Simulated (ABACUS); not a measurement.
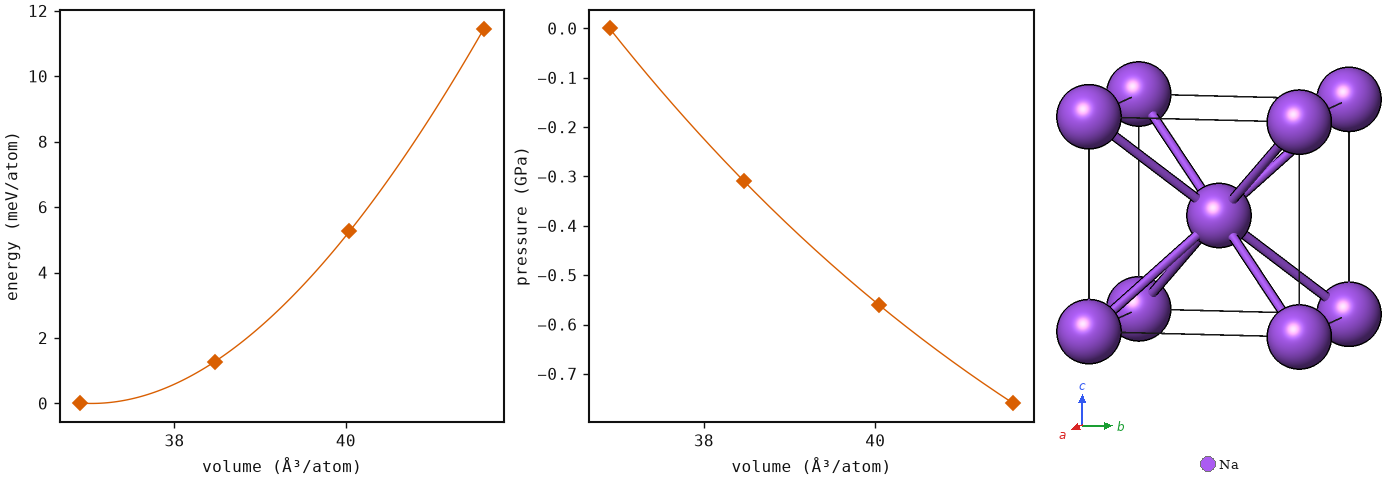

**Figure.** Energy and pressure against volume for Na, space group Im-3m (No. 229). The conventional cell is drawn beside the plot.

A third-order Birch–Murnaghan fit gives V0 = 37.03 Å³/atom, B0 = 7.8 GPa and B′ = 3.7. The energy rises from 0.01 meV/atom at volume 36.90 Å³/atom to 11.46 meV/atom at 41.61 Å³/atom. The pressure falls from 0.00 GPa at volume 36.90 Å³/atom to −0.76 GPa at 41.61 Å³/atom.

How it was computed, with ABACUS 3.10.1: DFT in plane waves or numerical atomic orbitals with pseudopotentials, no spin polarisation; energies at scaled volumes of the given cell, shape and fractions fixed, counted from the fit's minimum, third-order Birch-Murnaghan fit. Level: PBE.

- k mesh: 7×7×7
- occupations: Fermi–Dirac
- smearing width: 0.05 eV
- potentials: SG15 ONCV 1.2 PBE
- wave cutoff: 1211 eV
- density cutoff: 4844 eV
- program settings: basis pw

Cell as given: a = 3.708 Å, b = 3.708 Å, c = 3.708 Å, α = 109.47°, β = 109.47°, γ = 109.47°; 1 atom.

Note: the fit and the printed pressures don't fully agree, or the minimum lies near the end of the range.

Timing: 4 of the runs behind this (PBE equation of state) took 6 to 8.3 s of wall time each, on 4 MPI ranks of Intel Xeon Platinum 8375C (Ice Lake). The hosts were shared with other jobs.
